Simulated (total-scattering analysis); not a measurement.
# Heat capacity and thermal expansion of hcp Mg

448 atoms of hcp Mg were heated step by step at zero pressure. The method: classical molecular dynamics, MEAM Al-Si-Mg-Cu-Fe potential (Jelinek et al., Phys. Rev. B 85, 245102 (2012)). Each point is an average over 5.2 ps; the energy holds the mean potential energy and 3/2 kT of motion.

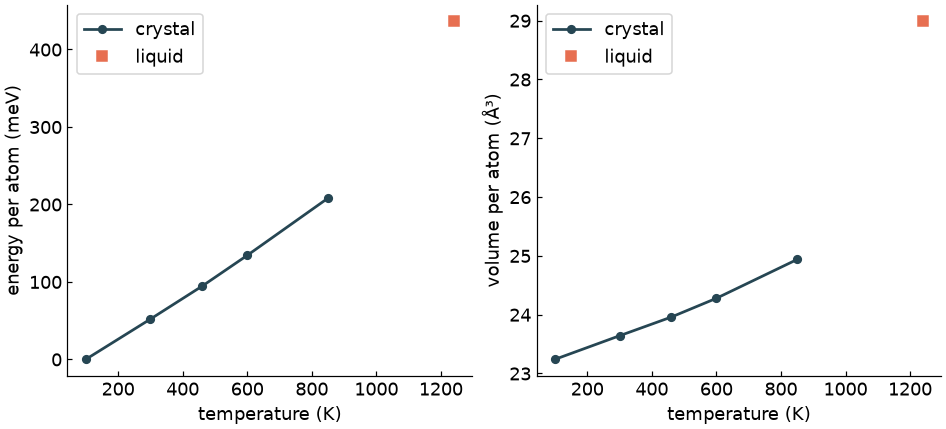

In the crystal the energy rises in a nearly straight line. Up to 460 K its slope is 3.04 k per atom (k is Boltzmann's constant). Classical mechanics gives 3 k for atoms on harmonic springs, half in motion and half in the springs: the rule of Dulong and Petit. Quantum effects, which this run leaves out, would lower it at low temperature. The volume per atom grows with it. A straight line up to 460 K means a linear expansion coefficient of 28 × 10⁻⁶ per K (a third of the relative slope of the volume). That is this potential's value, not a measured one. The crystal still holds at 850 K, and the run at 1240 K is liquid. A periodic crystal has no surface where melting could begin and overheats, so these runs only say that the potential's melting point lies below 1240 K. Against the crystal's line, carried on to 1240 K, the liquid lies about 113 meV per atom higher and takes 12 % more room.

Unless a measurement is named, the values are calculated.

The run (LAMMPS, dynamics of 58010 steps in all, Mg, 448 atoms) took 3.3 min on 1 thread of Arm Neoverse V2, shared host.
